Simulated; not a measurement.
# Electron–phonon coupling in TiAl₃

TiAl₃ (space group I4/mmm, No. 139), a = 3.845 Å and c = 8.621 Å. Computed with PBE: phonons by linear response on 4 × 4 × 4 wavevectors and couplings interpolated to a 28 × 28 × 28 mesh, at the computed lattice constants.

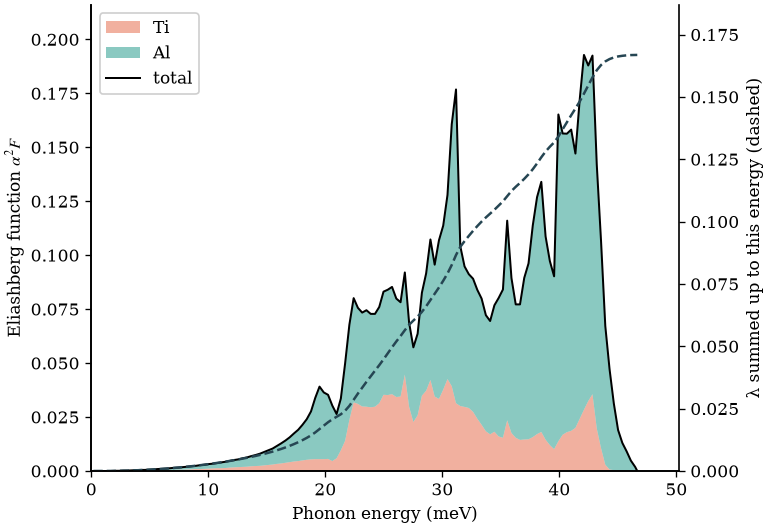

α²F counts the phonons at each energy, weighted by how strongly they scatter electrons at the Fermi level; λ is twice the integral of α²F(ω)/ω. The dashed line ends at λ = 0.17. Phonons under 30.9 meV supply half of it. Al accounts for 74 % of λ. The logarithmic mean of the phonon energies, weighted by the coupling, is 29.2 meV. The density of states at the Fermi level is 0.85 per eV, spin and cell.

The structure is taken as given: this run doesn't tell whether it is the form that the compound takes at room conditions.

Run time: 5 min on 1 × NVIDIA GB200 (shared by up to 2 runs) with 16 threads of Arm Neoverse V2, shared host (DFPT phonons and electron-phonon coupling, PBE, TiAl3, 4 atoms, k-mesh 20×20×20, cutoff 420 eV, q-mesh 4×4×4, dense mesh 28×28×28).
